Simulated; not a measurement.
# GaH₄+ (singlet): PBE, r2SCAN, PBE0, B3LYP over a scan of the scale of all distances, cc-pVDZ, part 2 of 3

Gaussian basis; cc-pVDZ, all electrons in the functionals. The steps go on from the part before.

### Step 15. r2SCAN, 1.735

in.yaml reads:

```yaml
crystal:
  periodic: [false, false, false]
  atoms:
    - {symbol: Ga, position_ang: [0.000000, 0.000000, -0.095761]}
    - {symbol: H, position_ang: [0.000000, 2.638368, -0.343382]}
    - {symbol: H, position_ang: [0.000000, 0.663676, 3.655455]}
    - {symbol: H, position_ang: [0.000000, -2.638368, -0.343382]}
    - {symbol: H, position_ang: [0.000000, -0.663676, 3.655455]}
basis:
  gaussian: {orbitals: cc-pVDZ}
total_charge: 1
magnetization: {spin_polarized: true, initial_magnetization: 0}
hamiltonian: {xc: {name: r2SCAN}}
```

On the command line:

```sh
> dft run in.yaml --threads 1 --pin off --events-out ev --progress --plain --max-ram 2393MiB
```

Log, cut to the lines that bear on the results:

```text
Functional definition: r2SCAN
  name "r2SCAN"
  cite "Furness, Kaplan, Ning, Perdew & Sun, J. Phys. Chem. Lett. 11, 8208 (2020) doi:10.1021/acs.jpclett.0c02405"
  cite "Furness, Kaplan, Ning, Perdew & Sun, J. Phys. Chem. Lett. 11, 9248 (2020) doi:10.1021/acs.jpclett.0c03077"
  parent r2scan
[...]
610 factors; their error is unknown
[...]
mean field -52426.42797070 eV, -1926.6356920140 hartree, gradient 1.8e-5 eV, S^2 0.948263; 8 other end points of the search recorded, 0 dependent functions left out
reference -52426.42798609 eV, -1926.6356925795 hartree; 17, 17 occupied and 30, 30 virtual orbitals, 610 factors
Total energy: -52426.42798609 eV, -1926.6356925795 hartree
```

Run time: 7 s. Hardware: 1 thread of Arm Neoverse V2, shared host.

From the report: ⟨S²⟩ of the determinant 0.948 (pure singlet: 0.00). The determinant is far from a pure spin state, so its energy mixes those of several spin states (harmless only where they are near-degenerate, as at dissociation).

From 1.000: +5.979 eV.

### Step 16. r2SCAN, 1.998

in.yaml reads:

```yaml
crystal:
  periodic: [false, false, false]
  atoms:
    - {symbol: Ga, position_ang: [0.000000, 0.000000, -0.110277]}
    - {symbol: H, position_ang: [0.000000, 3.038305, -0.395433]}
    - {symbol: H, position_ang: [0.000000, 0.764279, 4.209567]}
    - {symbol: H, position_ang: [0.000000, -3.038305, -0.395433]}
    - {symbol: H, position_ang: [0.000000, -0.764279, 4.209567]}
basis:
  gaussian: {orbitals: cc-pVDZ}
total_charge: 1
magnetization: {spin_polarized: true, initial_magnetization: 0}
hamiltonian: {xc: {name: r2SCAN}}
```

The command is unchanged.

Log, cut to the lines that bear on the results:

```text
Functional definition: r2SCAN
  name "r2SCAN"
  cite "Furness, Kaplan, Ning, Perdew & Sun, J. Phys. Chem. Lett. 11, 8208 (2020) doi:10.1021/acs.jpclett.0c02405"
  cite "Furness, Kaplan, Ning, Perdew & Sun, J. Phys. Chem. Lett. 11, 9248 (2020) doi:10.1021/acs.jpclett.0c03077"
  parent r2scan
[...]
610 factors; their error is unknown
[...]
mean field -52425.26254965 eV, -1926.5928635804 hartree, gradient 1.7e-5 eV, S^2 1.206641; 8 other end points of the search recorded, 0 dependent functions left out
reference -52425.26256717 eV, -1926.5928642241 hartree; 17, 17 occupied and 30, 30 virtual orbitals, 610 factors
Total energy: -52425.26256717 eV, -1926.5928642241 hartree
```

Wall time 14 s (1 thread of Arm Neoverse V2, shared host).

From the report: ⟨S²⟩ of the determinant 1.207 (pure singlet: 0.00). The determinant is far from a pure spin state, so its energy mixes those of several spin states (harmless only where they are near-degenerate, as at dissociation).

From 1.000: +7.145 eV.

### Step 17. r2SCAN, 2.358

in.yaml reads:

```yaml
crystal:
  periodic: [false, false, false]
  atoms:
    - {symbol: Ga, position_ang: [0.000000, 0.000000, -0.130147]}
    - {symbol: H, position_ang: [0.000000, 3.585747, -0.466683]}
    - {symbol: H, position_ang: [0.000000, 0.901987, 4.968047]}
    - {symbol: H, position_ang: [0.000000, -3.585747, -0.466683]}
    - {symbol: H, position_ang: [0.000000, -0.901987, 4.968047]}
basis:
  gaussian: {orbitals: cc-pVDZ}
total_charge: 1
magnetization: {spin_polarized: true, initial_magnetization: 0}
hamiltonian: {xc: {name: r2SCAN}}
```

Same command.

Log, cut to the lines that bear on the results:

```text
Functional definition: r2SCAN
  name "r2SCAN"
  cite "Furness, Kaplan, Ning, Perdew & Sun, J. Phys. Chem. Lett. 11, 8208 (2020) doi:10.1021/acs.jpclett.0c02405"
  cite "Furness, Kaplan, Ning, Perdew & Sun, J. Phys. Chem. Lett. 11, 9248 (2020) doi:10.1021/acs.jpclett.0c03077"
  parent r2scan
[...]
610 factors; their error is unknown
[...]
mean field -52424.41866842 eV, -1926.5618515171 hartree, gradient 1.7e-5 eV, S^2 1.583205; 11 other end points of the search recorded, 0 dependent functions left out
reference -52424.41868868 eV, -1926.5618522619 hartree; 17, 17 occupied and 30, 30 virtual orbitals, 610 factors
Total energy: -52424.41868868 eV, -1926.5618522619 hartree
```

Run time: 11 s. Hardware: 1 thread of Arm Neoverse V2, shared host.

From the report: ⟨S²⟩ of the determinant 1.583 (pure singlet: 0.00). The determinant is far from a pure spin state, so its energy mixes those of several spin states (harmless only where they are near-degenerate, as at dissociation).

From 1.000: +7.988 eV.

### Step 18. PBE0, 0.880

in.yaml reads:

```yaml
crystal:
  periodic: [false, false, false]
  atoms:
    - {symbol: Ga, position_ang: [0.000000, 0.000000, -0.048570]}
    - {symbol: H, position_ang: [0.000000, 1.338192, -0.174165]}
    - {symbol: H, position_ang: [0.000000, 0.336619, 1.854064]}
    - {symbol: H, position_ang: [0.000000, -1.338192, -0.174165]}
    - {symbol: H, position_ang: [0.000000, -0.336619, 1.854064]}
basis:
  gaussian: {orbitals: cc-pVDZ}
total_charge: 1
hamiltonian: {xc: {name: PBE0}}
output: {orbitals: {seedname: orbitals}}
```

Launched as before.

Log, cut to the lines that bear on the results:

```text
Functional definition: PBE0
  name "PBE0"
  cite "Adamo & Barone, J. Chem. Phys. 110, 6158 (1999) doi:10.1063/1.478522"
  cite "Perdew, Burke & Ernzerhof, Phys. Rev. Lett. 77, 3865 (1996) doi:10.1103/PhysRevLett.77.3865"
  parent pbe
[...]
492 factors; integrals over basis functions are off by at most 1.1e-3 eV
[...]
mean field -52424.78232770 eV, -1926.5752157493 hartree, gradient 2.3e-5 eV, S^2 0.000000; 0 other end points of the search recorded, 0 dependent functions left out
reference -52424.78235413 eV, -1926.5752167207 hartree; 17, 17 occupied and 30, 30 virtual orbitals, 492 factors
Total energy: -52424.78235413 eV, -1926.5752167207 hartree
```

Run time: 0.75 s. Hardware: 1 thread of Arm Neoverse V2, shared host.

### Step 19. PBE0, 1.000

in.yaml reads:

```yaml
crystal:
  periodic: [false, false, false]
  atoms:
    - {symbol: Ga, position_ang: [0.000000, 0.000000, -0.055194]}
    - {symbol: H, position_ang: [0.000000, 1.520673, -0.197915]}
    - {symbol: H, position_ang: [0.000000, 0.382522, 2.106890]}
    - {symbol: H, position_ang: [0.000000, -1.520673, -0.197915]}
    - {symbol: H, position_ang: [0.000000, -0.382522, 2.106890]}
basis:
  gaussian: {orbitals: cc-pVDZ}
total_charge: 1
hamiltonian: {xc: {name: PBE0}}
output: {forces: true, orbitals: {seedname: orbitals}}
```

The command is unchanged.

Log, cut to the lines that bear on the results:

```text
Functional definition: PBE0
  name "PBE0"
  cite "Adamo & Barone, J. Chem. Phys. 110, 6158 (1999) doi:10.1063/1.478522"
  cite "Perdew, Burke & Ernzerhof, Phys. Rev. Lett. 77, 3865 (1996) doi:10.1103/PhysRevLett.77.3865"
  parent pbe
[...]
492 factors; integrals over basis functions are off by at most 1.5e-3 eV
[...]
Atom 1 at     0.000000     1.520673    -0.197915 Å, force     0.000000     0.081380    -0.010171 eV/Å
Atom 2 at     0.000000     0.382522     2.106890 Å, force     0.000000     0.424479     0.004726 eV/Å
Atom 3 at     0.000000    -1.520673    -0.197915 Å, force     0.000000    -0.081380    -0.010171 eV/Å
Atom 4 at     0.000000    -0.382522     2.106890 Å, force    -0.000000    -0.424479     0.004726 eV/Å
Dipole moment:    -0.000000     0.000000     0.224522 e Å
```

It took 0.93 s on 1 thread of Arm Neoverse V2, shared host.

### Step 20. PBE0, 1.115

in.yaml reads:

```yaml
crystal:
  periodic: [false, false, false]
  atoms:
    - {symbol: Ga, position_ang: [0.000000, 0.000000, -0.061541]}
    - {symbol: H, position_ang: [0.000000, 1.695550, -0.220675]}
    - {symbol: H, position_ang: [0.000000, 0.426512, 2.349183]}
    - {symbol: H, position_ang: [0.000000, -1.695550, -0.220675]}
    - {symbol: H, position_ang: [0.000000, -0.426512, 2.349183]}
basis:
  gaussian: {orbitals: cc-pVDZ}
total_charge: 1
hamiltonian: {xc: {name: PBE0}}
output: {orbitals: {seedname: orbitals}}
```

Launched as before.

Log, cut to the lines that bear on the results:

```text
Functional definition: PBE0
  name "PBE0"
  cite "Adamo & Barone, J. Chem. Phys. 110, 6158 (1999) doi:10.1063/1.478522"
  cite "Perdew, Burke & Ernzerhof, Phys. Rev. Lett. 77, 3865 (1996) doi:10.1103/PhysRevLett.77.3865"
  parent pbe
[...]
494 factors; integrals over basis functions are off by at most 1.0e-3 eV
[...]
mean field -52425.37717766 eV, -1926.5970760822 hartree, gradient 8.8e-6 eV, S^2 0.000000; 0 other end points of the search recorded, 0 dependent functions left out
reference -52425.37720364 eV, -1926.5970770368 hartree; 17, 17 occupied and 30, 30 virtual orbitals, 494 factors
Total energy: -52425.37720364 eV, -1926.5970770368 hartree
```

Run time: 0.72 s. Hardware: 1 thread of Arm Neoverse V2, shared host.

From 1.000: +0.491 eV.

### Step 21. PBE0, 1.309

in.yaml reads:

```yaml
crystal:
  periodic: [false, false, false]
  atoms:
    - {symbol: Ga, position_ang: [0.000000, 0.000000, -0.072248]}
    - {symbol: H, position_ang: [0.000000, 1.990561, -0.259070]}
    - {symbol: H, position_ang: [0.000000, 0.500721, 2.757919]}
    - {symbol: H, position_ang: [0.000000, -1.990561, -0.259070]}
    - {symbol: H, position_ang: [0.000000, -0.500721, 2.757919]}
basis:
  gaussian: {orbitals: cc-pVDZ}
total_charge: 1
magnetization: {spin_polarized: true, initial_magnetization: 0}
hamiltonian: {xc: {name: PBE0}}
output: {forces: true, orbitals: {seedname: orbitals}}
```

Same command.

Log, cut to the lines that bear on the results:

```text
Functional definition: PBE0
  name "PBE0"
  cite "Adamo & Barone, J. Chem. Phys. 110, 6158 (1999) doi:10.1063/1.478522"
  cite "Perdew, Burke & Ernzerhof, Phys. Rev. Lett. 77, 3865 (1996) doi:10.1103/PhysRevLett.77.3865"
  parent pbe
[...]
495 factors; integrals over basis functions are off by at most 1.2e-3 eV
[...]
Atom 1 at     0.000000     1.990561    -0.259070 Å, force    -0.000000    -2.839825     0.321425 eV/Å
Atom 2 at     0.000000     0.500721     2.757919 Å, force     0.000000    -4.069196    -0.153626 eV/Å
Atom 3 at     0.000000    -1.990561    -0.259070 Å, force    -0.000000     2.839825     0.321425 eV/Å
Atom 4 at     0.000000    -0.500721     2.757919 Å, force    -0.000000     4.069196    -0.153626 eV/Å
Dipole moment:    -0.000000     0.000000     0.069479 e Å
```

Run time: 1.8 s. Hardware: 1 thread of Arm Neoverse V2, shared host.

From the report: ⟨S²⟩ of the determinant 0.000 (pure singlet: 0.00).

From 1.000: +2.617 eV.

### Step 22. PBE0, 1.496

in.yaml reads:

```yaml
crystal:
  periodic: [false, false, false]
  atoms:
    - {symbol: Ga, position_ang: [0.000000, 0.000000, -0.082570]}
    - {symbol: H, position_ang: [0.000000, 2.274927, -0.296080]}
    - {symbol: H, position_ang: [0.000000, 0.572253, 3.151908]}
    - {symbol: H, position_ang: [0.000000, -2.274927, -0.296080]}
    - {symbol: H, position_ang: [0.000000, -0.572253, 3.151908]}
basis:
  gaussian: {orbitals: cc-pVDZ}
total_charge: 1
magnetization: {spin_polarized: true, initial_magnetization: 0}
hamiltonian: {xc: {name: PBE0}}
output: {forces: true, orbitals: {seedname: orbitals}}
```

Same command.

Log:

```text
Functional definition: PBE0
  name "PBE0"
  cite "Adamo & Barone, J. Chem. Phys. 110, 6158 (1999) doi:10.1063/1.478522"
  cite "Perdew, Burke & Ernzerhof, Phys. Rev. Lett. 77, 3865 (1996) doi:10.1103/PhysRevLett.77.3865"
  parent pbe
  parameter a = 0.25
  parameter kappa = 0.804
  parameter beta = 0.06672455060314922
  exchange = (1 - a)*pbe_x(kappa = kappa, mu = beta*pi^2/3) + a*exact_x
  correlation = pbe_c(beta = beta)
497 factors; integrals over basis functions are off by at most 1.3e-3 eV
mean field evaluation 1: about -52420.7075 eV, gradient 4.4e0 eV
mean field evaluation 2: about -52420.8542 eV, gradient 2.5e0 eV
mean field evaluation 4: about -52420.9136 eV, gradient 6.4e-1 eV
mean field evaluation 8: about -52420.9330 eV, gradient 6.2e-3 eV
mean field evaluation 16: about -52421.0561 eV, gradient 8.5e-1 eV
mean field evaluation 32: about -52421.3156 eV, gradient 4.5e-1 eV
mean field evaluation 64: about -52420.9330 eV, gradient 5.3e-5 eV
mean field -52421.34833673 eV, -1926.4490189088 hartree, gradient 2.0e-5 eV, S^2 0.755857; 5 other end points of the search recorded, 0 dependent functions left out
the calculation of the forces begins
reference -52421.34836572 eV, -1926.4490199742 hartree; 17, 17 occupied and 30, 30 virtual orbitals, 497 factors
Total energy: -52421.34836572 eV, -1926.4490199742 hartree
Atom 0 at     0.000000     0.000000    -0.082570 Å, force     0.000000     0.000000    -0.091239 eV/Å
Atom 1 at     0.000000     2.274927    -0.296080 Å, force    -0.000000    -1.106800     0.123039 eV/Å
Atom 2 at     0.000000     0.572253     3.151908 Å, force     0.000000    -4.738376    -0.077420 eV/Å
Atom 3 at     0.000000    -2.274927    -0.296080 Å, force    -0.000000     1.106800     0.123039 eV/Å
Atom 4 at     0.000000    -0.572253     3.151908 Å, force    -0.000000     4.738376    -0.077419 eV/Å
Dipole moment:    -0.000000    -0.000000    -0.051236 e Å
```

Run time: 3.8 s. Hardware: 1 thread of Arm Neoverse V2, shared host.

From the report: ⟨S²⟩ of the determinant 0.756 (pure singlet: 0.00). The determinant is far from a pure spin state, so its energy mixes those of several spin states (harmless only where they are near-degenerate, as at dissociation).

From 1.000: +4.520 eV.

Orbitals, density, ELF and potential are computed afterwards from the orbital file.

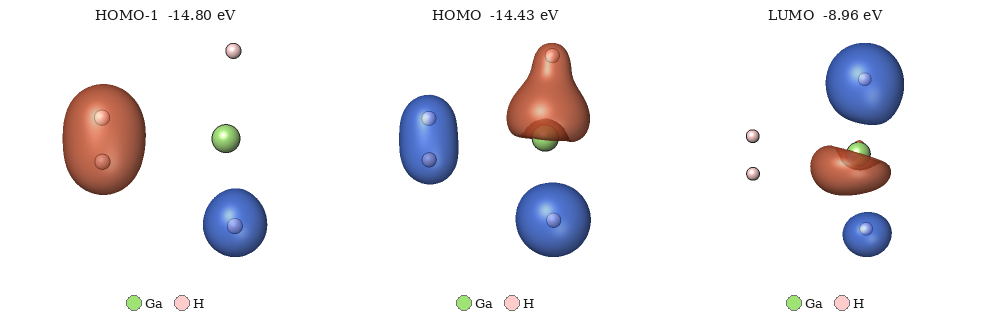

Frontier orbitals at PBE0/cc-pVDZ (alpha spin); each surface holds 70 % of the orbital's density, blue and red mark the sign.

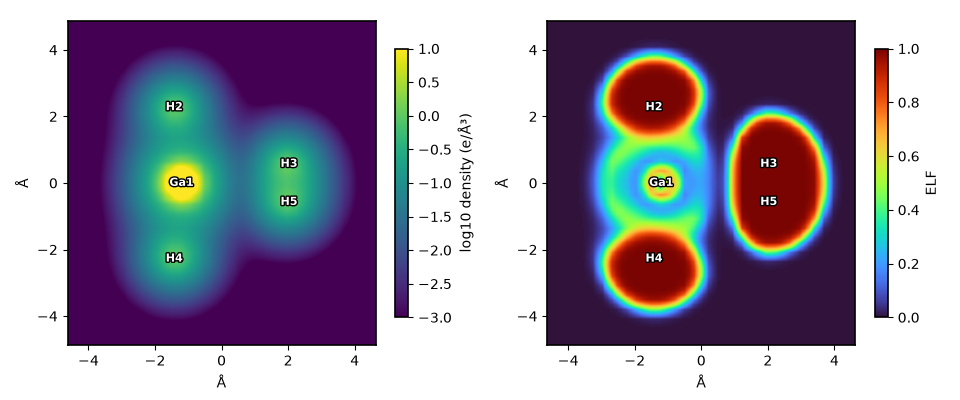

Density (left) and ELF (right) in a plane through or near 5 of the atoms.

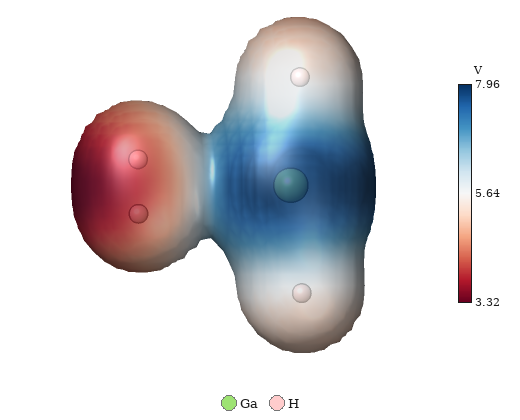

Electrostatic potential on the surface of density 0.002 e/bohr³; red is low, blue high. It runs from 3.32 to 7.96 V.

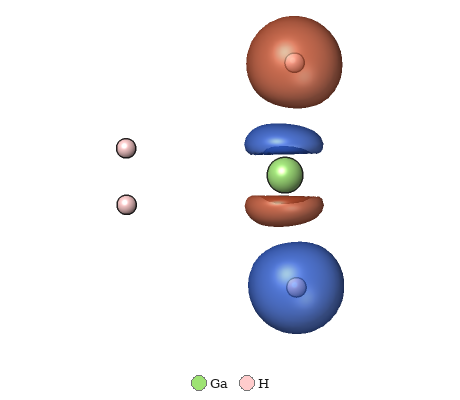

Spin density at ±0.04 e/Å³ (alpha excess blue, beta excess red).

### Step 23. PBE0, 1.735

in.yaml reads:

```yaml
crystal:
  periodic: [false, false, false]
  atoms:
    - {symbol: Ga, position_ang: [0.000000, 0.000000, -0.095761]}
    - {symbol: H, position_ang: [0.000000, 2.638368, -0.343382]}
    - {symbol: H, position_ang: [0.000000, 0.663676, 3.655455]}
    - {symbol: H, position_ang: [0.000000, -2.638368, -0.343382]}
    - {symbol: H, position_ang: [0.000000, -0.663676, 3.655455]}
basis:
  gaussian: {orbitals: cc-pVDZ}
total_charge: 1
magnetization: {spin_polarized: true, initial_magnetization: 0}
hamiltonian: {xc: {name: PBE0}}
output: {orbitals: {seedname: orbitals}}
```

The command is unchanged.

Log, cut to the lines that bear on the results:

```text
Functional definition: PBE0
  name "PBE0"
  cite "Adamo & Barone, J. Chem. Phys. 110, 6158 (1999) doi:10.1063/1.478522"
  cite "Perdew, Burke & Ernzerhof, Phys. Rev. Lett. 77, 3865 (1996) doi:10.1103/PhysRevLett.77.3865"
  parent pbe
[...]
497 factors; integrals over basis functions are off by at most 8.1e-4 eV
[...]
mean field -52419.98904180 eV, -1926.3990657413 hartree, gradient 1.9e-5 eV, S^2 0.973421; 6 other end points of the search recorded, 0 dependent functions left out
reference -52419.98907357 eV, -1926.3990669090 hartree; 17, 17 occupied and 30, 30 virtual orbitals, 497 factors
Total energy: -52419.98907357 eV, -1926.3990669090 hartree
```

Wall time 3.2 s (1 thread of Arm Neoverse V2, shared host).

From the report: ⟨S²⟩ of the determinant 0.973 (pure singlet: 0.00). The determinant is far from a pure spin state, so its energy mixes those of several spin states (harmless only where they are near-degenerate, as at dissociation).

From 1.000: +5.879 eV.

### Step 24. PBE0, 1.998

in.yaml reads:

```yaml
crystal:
  periodic: [false, false, false]
  atoms:
    - {symbol: Ga, position_ang: [0.000000, 0.000000, -0.110277]}
    - {symbol: H, position_ang: [0.000000, 3.038305, -0.395433]}
    - {symbol: H, position_ang: [0.000000, 0.764279, 4.209567]}
    - {symbol: H, position_ang: [0.000000, -3.038305, -0.395433]}
    - {symbol: H, position_ang: [0.000000, -0.764279, 4.209567]}
basis:
  gaussian: {orbitals: cc-pVDZ}
total_charge: 1
magnetization: {spin_polarized: true, initial_magnetization: 0}
hamiltonian: {xc: {name: PBE0}}
output: {orbitals: {seedname: orbitals}}
```

Same command.

Log, cut to the lines that bear on the results:

```text
Functional definition: PBE0
  name "PBE0"
  cite "Adamo & Barone, J. Chem. Phys. 110, 6158 (1999) doi:10.1063/1.478522"
  cite "Perdew, Burke & Ernzerhof, Phys. Rev. Lett. 77, 3865 (1996) doi:10.1103/PhysRevLett.77.3865"
  parent pbe
[...]
497 factors; integrals over basis functions are off by at most 1.3e-3 eV
[...]
mean field -52418.89732660 eV, -1926.3589459478 hartree, gradient 4.3e-6 eV, S^2 1.061087; 6 other end points of the search recorded, 0 dependent functions left out
reference -52418.89736347 eV, -1926.3589473028 hartree; 17, 17 occupied and 30, 30 virtual orbitals, 497 factors
Total energy: -52418.89736347 eV, -1926.3589473028 hartree
```

Wall time 5 s (1 thread of Arm Neoverse V2, shared host).

From the report: ⟨S²⟩ of the determinant 1.061 (pure singlet: 0.00). The determinant is far from a pure spin state, so its energy mixes those of several spin states (harmless only where they are near-degenerate, as at dissociation).

From 1.000: +6.971 eV.

### Step 25. PBE0, 2.358

in.yaml reads:

```yaml
crystal:
  periodic: [false, false, false]
  atoms:
    - {symbol: Ga, position_ang: [0.000000, 0.000000, -0.130147]}
    - {symbol: H, position_ang: [0.000000, 3.585747, -0.466683]}
    - {symbol: H, position_ang: [0.000000, 0.901987, 4.968047]}
    - {symbol: H, position_ang: [0.000000, -3.585747, -0.466683]}
    - {symbol: H, position_ang: [0.000000, -0.901987, 4.968047]}
basis:
  gaussian: {orbitals: cc-pVDZ}
total_charge: 1
magnetization: {spin_polarized: true, initial_magnetization: 0}
hamiltonian: {xc: {name: PBE0}}
output: {orbitals: {seedname: orbitals}}
```

Same command.

Log, cut to the lines that bear on the results:

```text
Functional definition: PBE0
  name "PBE0"
  cite "Adamo & Barone, J. Chem. Phys. 110, 6158 (1999) doi:10.1063/1.478522"
  cite "Perdew, Burke & Ernzerhof, Phys. Rev. Lett. 77, 3865 (1996) doi:10.1103/PhysRevLett.77.3865"
  parent pbe
[...]
494 factors; integrals over basis functions are off by at most 1.2e-3 eV
[...]
mean field -52418.01945806 eV, -1926.3266848739 hartree, gradient 1.1e-5 eV, S^2 1.601421; 8 other end points of the search recorded, 0 dependent functions left out
reference -52418.01950413 eV, -1926.3266865670 hartree; 17, 17 occupied and 30, 30 virtual orbitals, 494 factors
Total energy: -52418.01950413 eV, -1926.3266865670 hartree
```

It took 4.9 s on 1 thread of Arm Neoverse V2, shared host.

From the report: ⟨S²⟩ of the determinant 1.601 (pure singlet: 0.00). The determinant is far from a pure spin state, so its energy mixes those of several spin states (harmless only where they are near-degenerate, as at dissociation).

From 1.000: +7.849 eV.

### Step 26. B3LYP, 0.880

in.yaml reads:

```yaml
crystal:
  periodic: [false, false, false]
  atoms:
    - {symbol: Ga, position_ang: [0.000000, 0.000000, -0.048570]}
    - {symbol: H, position_ang: [0.000000, 1.338192, -0.174165]}
    - {symbol: H, position_ang: [0.000000, 0.336619, 1.854064]}
    - {symbol: H, position_ang: [0.000000, -1.338192, -0.174165]}
    - {symbol: H, position_ang: [0.000000, -0.336619, 1.854064]}
basis:
  gaussian: {orbitals: cc-pVDZ}
total_charge: 1
hamiltonian: {xc: {name: B3LYP}}
```

Launched as before.

Log, cut to the lines that bear on the results:

```text
Functional definition: B3LYP
  name "B3LYP"
  cite "Stephens, Devlin, Chabalowski & Frisch, J. Phys. Chem. 98, 11623 (1994) doi:10.1021/j100096a001"
  cite "Becke, Phys. Rev. A 38, 3098 (1988) doi:10.1103/PhysRevA.38.3098"
  cite "Lee, Yang & Parr, Phys. Rev. B 37, 785 (1988) doi:10.1103/PhysRevB.37.785"
  cite "Vosko, Wilk & Nusair, Can. J. Phys. 58, 1200 (1980) doi:10.1139/p80-159"
[...]
492 factors; integrals over basis functions are off by at most 1.1e-3 eV
[...]
mean field -52433.37903216 eV, -1926.8911388111 hartree, gradient 7.5e-6 eV, S^2 0.000000; 0 other end points of the search recorded, 0 dependent functions left out
reference -52433.37923653 eV, -1926.8911463214 hartree; 17, 17 occupied and 30, 30 virtual orbitals, 492 factors
Total energy: -52433.37923653 eV, -1926.8911463214 hartree
```

Wall time 0.72 s (1 thread of Arm Neoverse V2, shared host).

### Step 27. B3LYP, 1.000

in.yaml reads:

```yaml
crystal:
  periodic: [false, false, false]
  atoms:
    - {symbol: Ga, position_ang: [0.000000, 0.000000, -0.055194]}
    - {symbol: H, position_ang: [0.000000, 1.520673, -0.197915]}
    - {symbol: H, position_ang: [0.000000, 0.382522, 2.106890]}
    - {symbol: H, position_ang: [0.000000, -1.520673, -0.197915]}
    - {symbol: H, position_ang: [0.000000, -0.382522, 2.106890]}
basis:
  gaussian: {orbitals: cc-pVDZ}
total_charge: 1
hamiltonian: {xc: {name: B3LYP}}
```

Launched as before.

Log, cut to the lines that bear on the results:

```text
Functional definition: B3LYP
  name "B3LYP"
  cite "Stephens, Devlin, Chabalowski & Frisch, J. Phys. Chem. 98, 11623 (1994) doi:10.1021/j100096a001"
  cite "Becke, Phys. Rev. A 38, 3098 (1988) doi:10.1103/PhysRevA.38.3098"
  cite "Lee, Yang & Parr, Phys. Rev. B 37, 785 (1988) doi:10.1103/PhysRevB.37.785"
  cite "Vosko, Wilk & Nusair, Can. J. Phys. 58, 1200 (1980) doi:10.1139/p80-159"
[...]
492 factors; integrals over basis functions are off by at most 1.5e-3 eV
[...]
mean field -52434.49325825 eV, -1926.9320858647 hartree, gradient 1.1e-5 eV, S^2 0.000000; 0 other end points of the search recorded, 0 dependent functions left out
reference -52434.49346695 eV, -1926.9320935341 hartree; 17, 17 occupied and 30, 30 virtual orbitals, 492 factors
Total energy: -52434.49346695 eV, -1926.9320935341 hartree
```

It took 0.72 s on 1 thread of Arm Neoverse V2, shared host.

[end of part 2 of 3]
